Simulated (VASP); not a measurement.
# The band structure of Nb₃Ir

Nb₃Ir, cubic, space group Pm3̄n (No. 223); a = 5.202 Å. The plot shows bands calculated in VASP with the PBEsol functional (6 × 6 × 6 k-points). Dots are the computed points. Zero is the Fermi level.

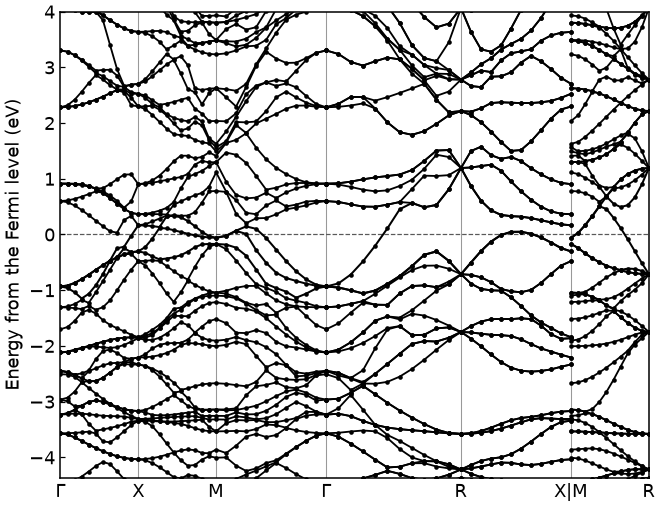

Three bands cross the Fermi level on these lines, so there is no gap. The lowest of them runs from −1.15 eV between Γ and X (about 27 % of the way from Γ) to 0.05 eV between X and R (about 45 % of the way from X). Another, higher up, runs from −1.06 eV between Γ and R (about 27 % of the way from Γ) to 0.50 eV between M and R (about 36 % of the way from M). No spin–orbit coupling is included, which for Ir changes the bands noticeably.

The run (VASP, SCF and bands, PBEsol, Nb3Ir, 8 atoms, k-mesh 6×6×6, cutoff 400 eV) took 2.9 min on 8 MPI ranks of AMD EPYC 7R43 (Zen 3), shared host.
